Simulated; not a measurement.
# Structure of SnS

SnS (space group P6₃/mmc, No. 194), a = 3.887 Å and c = 7.287 Å. Cell and atoms were relaxed with PBEsol.

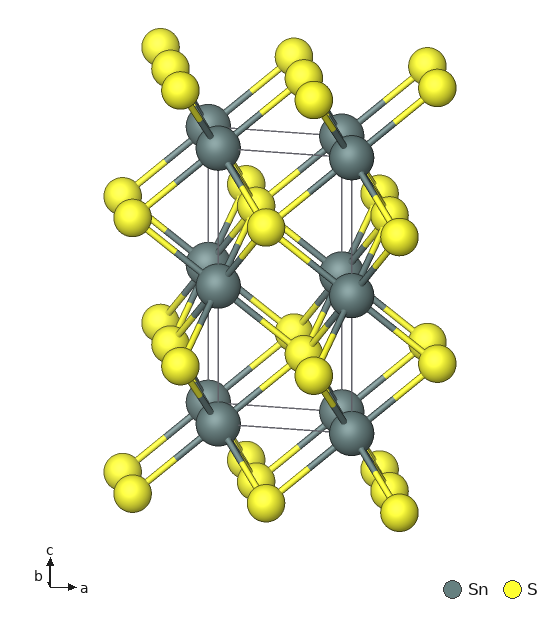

Thin lines mark the conventional cell. Atoms beyond the cell are drawn where they complete the neighbours of those inside.

Around each Sn lie six S, at the corners of an octahedron, 2.89 Å away. The SnS₆ octahedra share faces, edges and corners with one another. Each S is bound to six Sn. Taken together, the bonds run through the whole crystal in three dimensions.

The conventional cell holds 2 formula units in 95.3 Å³, which makes a density of 5.25 g/cm³. The run says nothing on whether this crystal structure is the stable one.

Measured cost: 3.6 s on 4 threads of AMD EPYC 9B45 (Zen 5), shared host (cell relaxation, PBEsol, SnS, 4 atoms, k-mesh 12×12×6, cutoff 420 eV).
